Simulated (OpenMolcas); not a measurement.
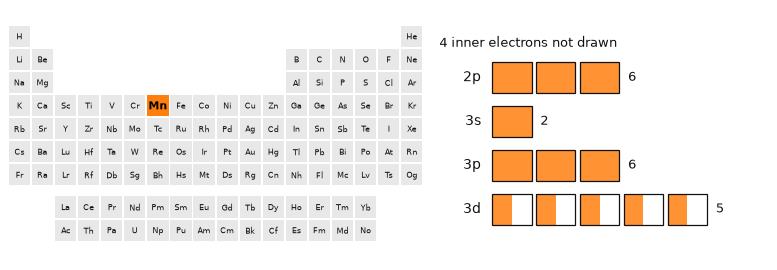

Left, the place of manganese in the periodic table; right, the outer shells of the leading configuration of the lowest level: a box for each of the 2l + 1 orbitals, shaded by the share of the shell that is filled, with the electron count at the right.

Multiconfigurational calculation: Mn²⁺ (part 1 of 2)

Mn²⁺, among 2 point charges of −3 e at 2.05 Å, linear (D∞h), whose field is part of the energies. Computed at this level: state-averaged CASSCF, active space 5 electrons in the shell 3d, basis ANO-RCC-VDZP, DKH2 scalar Hamiltonian, spin-orbit coupling by RASSI with atomic mean-field integrals (OpenMolcas).

### Summary

| quantity | value |
| --- | --- |
| outcome | converged |
| energy of the lowest spin-free term | −1159.74623 hartree |
| energy of the lowest spin-orbit level | −1159.74630 hartree |
| largest spread among components of a term | 0.0 cm⁻¹ |
| hardware | 1 CPU thread, shared host |
| wall time | 27 s |

### Remarks

Without dynamic correlation the splittings between terms come out too large, often by 20 to 50 %. Limits: point charges lack covalency, field too small at true ligand charges; small active space favours high spin, ground spin may be wrong.

### Input
```
&GATEWAY
Coord
1

Mn 0.0 0.0 0.0
Basis=ANO-RCC-VDZP
Group=XYZ
NoMove
AngMom=0.0 0.0 0.0
AMFI
XField
1 Angstrom 0
0.000000 0.000000 2.050000 -3.000000
&SEWARD
&RASSCF
FileOrb=start.orb
Symmetry=1
Spin=6
nActEl=5 0 0
Inactive=3 6
Ras2=5 0
CIRoot=1 1 1
SDav=1
CIMx=300
Iter=120 100
PrWF=0.3
OrbListing=Nothing
MaxOrb=0
>>> COPY $Project.JobIph JOB001
&RASSCF
FileOrb=start.orb
Symmetry=1
Spin=4
nActEl=5 0 0
Inactive=3 6
Ras2=5 0
CIRoot=24 24 1
SDav=24
CIMx=300
Iter=120 100
PrWF=0.3
OrbListing=Nothing
MaxOrb=0
>>> COPY $Project.JobIph JOB002
&RASSCF
FileOrb=start.orb
Symmetry=1
Spin=2
nActEl=5 0 0
Inactive=3 6
Ras2=5 0
CIRoot=75 75 1
SDav=75
CIMx=300
Iter=120 100
PrWF=0.3
OrbListing=Nothing
MaxOrb=0
>>> COPY $Project.JobIph JOB003
&RASSI
NrOfJobIphs=3 1 24 75
1
1 2 3 4 5 6 7 8 9 10 11 12 13 14 15 16 17 18 19 20 21 22 23 24
1 2 3 4 5 6 7 8 9 10 11 12 13 14 15 16 17 18 19 20 21 22 23 24 25 26 27
28 29 30 31 32 33 34 35 36 37 38 39 40 41 42 43 44 45 46 47 48 49 50 51
52 53 54 55 56 57 58 59 60 61 62 63 64 65 66 67 68 69 70 71 72 73 74 75
IphNames
JOB001
JOB002
JOB003
EJob
SpinOrbit
DIPRint=1.0
SOCoupling=1000.0
Subsets=2
Property=9
'ANGMOM' 1 'ANGMOM' 2 'ANGMOM' 3 'MLTPL  1' 1 'MLTPL  1' 2 'MLTPL  1' 3
'AMFI' 1 'AMFI' 2 'AMFI' 3
SOProperty=3
'ANGMOM' 1 'ANGMOM' 2 'ANGMOM' 3
```

The file start.orb holds starting orbitals from an earlier step. A driver script formed the levels outside the program, from RASSI's spin-orbit matrix and the active-space energies, averaged over the components of each term or state.

### Output (extracts)
```
--- SEWARD ---
Basis set label: MN.ANO-RCC...5S4P2D1F.

      Electronic valence basis set:
      ------------------
      Associated Effective Charge  25.000000 au
      Associated Actual Charge     25.000000 au
      Nuclear Model: Point charge

      Shell  nPrim  nBasis  Cartesian Spherical Contaminant
         s      21       5        X
         p      15       4        X
         d      10       2                 X
         f       6       1                 X
                  Relativistic Douglas-Kroll-Hess integrals:
                    - DKH order of Hamiltonian: 2
                    - DKH order of Properties : 0
                  Atomic mean-field integrals
--- RASSCF ---
Wave function specifications:
      -----------------------------

      Number of closed shell electrons          18
      Number of electrons in active shells       5
      Max number of holes in RAS1 space          0
      Max nr of electrons in RAS3 space          0
      Number of inactive orbitals                9
      Number of active orbitals                  5
      Number of secondary orbitals              20
      Spin quantum number                      2.5
      State symmetry                             1
Orbital specifications:
      -----------------------

      Symmetry species                           1   2
                                                ag  au
      Frozen orbitals                            0   0
      Inactive orbitals                          3   6
      Active orbitals                            5   0
      RAS1 orbitals                              0   0
      RAS2 orbitals                              5   0
      RAS3 orbitals                              0   0
      Secondary orbitals                         7  13
      Deleted orbitals                           0   0
      Number of basis functions                 15  19
      Number of CSFs                             1
      Number of root(s) required                 1
      Iter CI   SX   CI       RASSCF       Energy    max ROT     max BLB   max BLB  Level Ln srch  Step   QN
          iter iter root      energy       change     param      element    value   shift minimum  type update
 Nr of preliminary CI iterations:   1
      Total energies have been shifted. Add                -1000.00 au
        1   1    7    1  -159.67778223    0.00E+00  -1.53E-01*   6  13 1  1.84E-01*  0.30   0.00    SX    NO
        2   1    7    1  -159.73164586   -5.39E-02*  1.00E-01*   4  10 2  9.01E-02*  0.34   0.00    SX    NO
        3   1    7    1  -159.74156523   -9.92E-03* -2.75E-02    6  12 2 -5.31E-02*  0.24   0.00    SX    NO
        4   1    7    1  -159.74443523   -2.87E-03*  3.80E-02    4  10 2  2.53E-02*  0.26   0.00    SX    NO
        5   1    7    1  -159.74548171   -1.05E-03*  1.20E-02    6  12 2 -2.23E-02*  0.23   0.79    QN   YES
        6   1    7    1  -159.74602918   -5.47E-04*  8.93E-03    6  12 2 -6.99E-03*  0.23   1.76    LS   YES
        7   1    6    1  -159.74615418   -1.25E-04* -1.24E-02    6  13 1 -4.59E-03*  0.23   1.03    QN   YES
        8   1    6    1  -159.74622741   -7.32E-05* -4.13E-03    6  13 1 -1.44E-03*  0.22   1.34    QN   YES
        9   1    5    1  -159.74623311   -5.70E-06* -1.12E-04    4  11 1  1.18E-04*  0.22   1.04    QN   YES
       10   1    5    1  -159.74623317   -5.77E-08*  2.75E-05    8  15 1  3.17E-05   0.22   1.24    QN   YES
       11   1    4    1  -159.74623317   -3.18E-09   3.31E-06    6  13 1  2.44E-06   0.22   1.03    QN   YES
      Convergence after 11 iterations
       12   1    4    1  -159.74623317   -1.48E-11   3.31E-06    6  13 1  5.54E-07   0.22   1.03    QN   YES
      Natural orbitals and occupation numbers for root  1
      sym 1:   1.000000   1.000000   1.000000   1.000000   1.000000
::    RASSCF root number  1 Total energy:  -1159.74623317
--- RASSCF ---
Wave function specifications:
      -----------------------------

      Number of closed shell electrons          18
      Number of electrons in active shells       5
      Max number of holes in RAS1 space          0
      Max nr of electrons in RAS3 space          0
      Number of inactive orbitals                9
      Number of active orbitals                  5
      Number of secondary orbitals              20
      Spin quantum number                      1.5
      State symmetry                             1
Orbital specifications:
      -----------------------

      Symmetry species                           1   2
                                                ag  au
      Frozen orbitals                            0   0
      Inactive orbitals                          3   6
      Active orbitals                            5   0
      RAS1 orbitals                              0   0
      RAS2 orbitals                              5   0
      RAS3 orbitals                              0   0
      Secondary orbitals                         7  13
      Deleted orbitals                           0   0
      Number of basis functions                 15  19
      Number of CSFs                            24
      Number of root(s) required                24
      Iter CI   SX   CI       RASSCF       Energy    max ROT     max BLB   max BLB  Level Ln srch  Step   QN
          iter iter root      energy       change     param      element    value   shift minimum  type update
 Nr of preliminary CI iterations:   1
      Total energies have been shifted. Add                -1000.00 au
        1   1    6    0  -159.56694734    0.00E+00  -3.08E-02    7  14 1 -2.65E-02*  0.21   0.00    SX    NO
        2   1    7    0  -159.56816651   -1.22E-03*  9.55E-03    5  10 2 -3.10E-02*  0.18   0.00    SX    NO
        3   1    7    0  -159.56841641   -2.50E-04*  1.34E-02    5  10 2  1.61E-02*  0.20   0.00    SX    NO
        4   1    7    0  -159.56854071   -1.24E-04*  6.69E-03    6  12 2 -1.41E-02*  0.18   0.00    SX    NO
        5   1    7    0  -159.56860463   -6.39E-05*  2.84E-03    5  10 2  9.99E-03*  0.19   0.57    LS   YES
        6   1    5    0  -159.56868825   -8.36E-05*  1.22E-03    6   9 1  5.54E-04*  0.19   1.01    QN   YES
        7   1    5    0  -159.56868989   -1.64E-06*  1.61E-03    6   9 1  3.08E-04*  0.19   2.33    LS   YES
        8   1    5    0  -159.56869068   -7.90E-07* -9.29E-05    5  12 1  1.59E-04*  0.18   1.00    QN   YES
        9   1    5    0  -159.56869073   -5.28E-08* -2.13E-05    5  10 2  3.51E-05   0.18   1.18    QN   YES
       10   1    4    0  -159.56869073   -2.28E-09   1.52E-06    5  10 2  5.11E-06   0.18   1.06    QN   YES
      Convergence after 10 iterations
       11   1    4    0  -159.56869073   -2.05E-11   1.52E-06    4   8 2 -2.65E-07   0.18   1.06    QN   YES
      Natural orbitals and occupation numbers for root  1
      sym 1:   1.000000   1.000000   0.242045   1.757955   1.000000
      Natural orbitals and occupation numbers for root  2
      sym 1:   1.757955   1.000000   0.242045   1.000000   1.000000
      Natural orbitals and occupation numbers for root  3
      sym 1:   1.376507   0.623493   1.000000   0.623493   1.376507
::    RASSCF root number  1 Total energy:  -1159.63092042
::    RASSCF root number  2 Total energy:  -1159.63092042
::    RASSCF root number  3 Total energy:  -1159.62879151
::    RASSCF root number  4 Total energy:  -1159.62879151
::    RASSCF root number  5 Total energy:  -1159.62320124
::    RASSCF root number  6 Total energy:  -1159.62320124
::    RASSCF root number  7 Total energy:  -1159.61102296
::    RASSCF root number  8 Total energy:  -1159.60725730
::    RASSCF root number  9 Total energy:  -1159.60725730
::    RASSCF root number 10 Total energy:  -1159.59685115
::    RASSCF root number 11 Total energy:  -1159.59685115
::    RASSCF root number 12 Total energy:  -1159.58484806
::    RASSCF root number 13 Total energy:  -1159.58233760
::    RASSCF root number 14 Total energy:  -1159.58233760
::    RASSCF root number 15 Total energy:  -1159.57497309
::    RASSCF root number 16 Total energy:  -1159.55867568
::    RASSCF root number 17 Total energy:  -1159.55867568
::    RASSCF root number 18 Total energy:  -1159.50308854
::    RASSCF root number 19 Total energy:  -1159.49342089
::    RASSCF root number 20 Total energy:  -1159.49342089
::    RASSCF root number 21 Total energy:  -1159.48462142
::    RASSCF root number 22 Total energy:  -1159.48462142
::    RASSCF root number 23 Total energy:  -1159.48124524
::    RASSCF root number 24 Total energy:  -1159.48124524
--- RASSCF ---
Wave function specifications:
      -----------------------------

      Number of closed shell electrons          18
      Number of electrons in active shells       5
      Max number of holes in RAS1 space          0
      Max nr of electrons in RAS3 space          0
      Number of inactive orbitals                9
      Number of active orbitals                  5
      Number of secondary orbitals              20
      Spin quantum number                      0.5
      State symmetry                             1
Orbital specifications:
      -----------------------

      Symmetry species                           1   2
                                                ag  au
      Frozen orbitals                            0   0
      Inactive orbitals                          3   6
      Active orbitals                            5   0
      RAS1 orbitals                              0   0
      RAS2 orbitals                              5   0
      RAS3 orbitals                              0   0
      Secondary orbitals                         7  13
      Deleted orbitals                           0   0
      Number of basis functions                 15  19
      Number of CSFs                            75
      Number of root(s) required                75
      Iter CI   SX   CI       RASSCF       Energy    max ROT     max BLB   max BLB  Level Ln srch  Step   QN
          iter iter root      energy       change     param      element    value   shift minimum  type update
 Nr of preliminary CI iterations:   1
      Total energies have been shifted. Add                -1000.00 au
        1   1    7    0  -159.46318405    0.00E+00   1.37E-02    5  12 1 -1.59E-02*  0.18   0.00    SX    NO
        2   1    8    0  -159.46357156   -3.88E-04*  6.16E-03    4  11 2 -1.88E-02*  0.15   0.00    SX    NO
        3   1    7    0  -159.46365072   -7.92E-05*  6.63E-03    4  11 2  1.11E-02*  0.17   0.00    SX    NO
        4   1    7    0  -159.46369627   -4.55E-05*  4.50E-03    5  10 2 -9.82E-03*  0.16   0.00    SX    NO
        5   1    7    0  -159.46372323   -2.70E-05*  1.99E-03    5  10 2  7.63E-03*  0.17   0.55    LS   YES
        6   1    5    0  -159.46377289   -4.97E-05*  2.75E-04    6   9 1  1.28E-04*  0.16   1.01    QN   YES
        7   1    5    0  -159.46377303   -1.39E-07*  2.52E-04    6   9 1  6.07E-05   0.16   1.92    LS   YES
        8   1    5    0  -159.46377307   -4.12E-08* -3.28E-05    5  12 1  6.12E-05   0.16   1.00    QN   YES
        9   1    4    0  -159.46377308   -8.40E-09   9.54E-06    5  12 1  1.14E-05   0.16   1.22    QN   YES
      Convergence after  9 iterations
       10   1    4    0  -159.46377308   -4.56E-10   9.54E-06    4  11 2  2.48E-06   0.16   1.22    QN   YES
      Natural orbitals and occupation numbers for root  1
      sym 1:   1.334234   0.599831   1.131870   1.334234   0.599831
      Natural orbitals and occupation numbers for root  2
      sym 1:   1.334234   0.599831   1.131870   1.334234   0.599831
      Natural orbitals and occupation numbers for root  3
      sym 1:   0.914272   0.635298   1.407566   0.635298   1.407566
::    RASSCF root number  1 Total energy:  -1159.56467050
::    RASSCF root number  2 Total energy:  -1159.56467050
::    RASSCF root number  3 Total energy:  -1159.56280815
::    RASSCF root number  4 Total energy:  -1159.56144525
::    RASSCF root number  5 Total energy:  -1159.56144525
::    RASSCF root number  6 Total energy:  -1159.56096054
::    RASSCF root number  7 Total energy:  -1159.56096054
::    RASSCF root number  8 Total energy:  -1159.55805325
::    RASSCF root number  9 Total energy:  -1159.55805325
::    RASSCF root number 10 Total energy:  -1159.55003588
::    RASSCF root number 11 Total energy:  -1159.55003588
::    RASSCF root number 12 Total energy:  -1159.54619488
::    RASSCF root number 13 Total energy:  -1159.54619488
::    RASSCF root number 14 Total energy:  -1159.54556878
::    RASSCF root number 15 Total energy:  -1159.54556878
::    RASSCF root number 16 Total energy:  -1159.54373140
::    RASSCF root number 17 Total energy:  -1159.54373140
::    RASSCF root number 18 Total energy:  -1159.54269997
::    RASSCF root number 19 Total energy:  -1159.54269997
::    RASSCF root number 20 Total energy:  -1159.53895512
::    RASSCF root number 21 Total energy:  -1159.53376680
::    RASSCF root number 22 Total energy:  -1159.53335446
::    RASSCF root number 23 Total energy:  -1159.53335446
::    RASSCF root number 24 Total energy:  -1159.53173719
::    RASSCF root number 25 Total energy:  -1159.53173719
::    RASSCF root number 26 Total energy:  -1159.52828762
::    RASSCF root number 27 Total energy:  -1159.52828762
::    RASSCF root number 28 Total energy:  -1159.51660241
::    RASSCF root number 29 Total energy:  -1159.51451048
::    RASSCF root number 30 Total energy:  -1159.51301788
```

(Continued in part 2.)
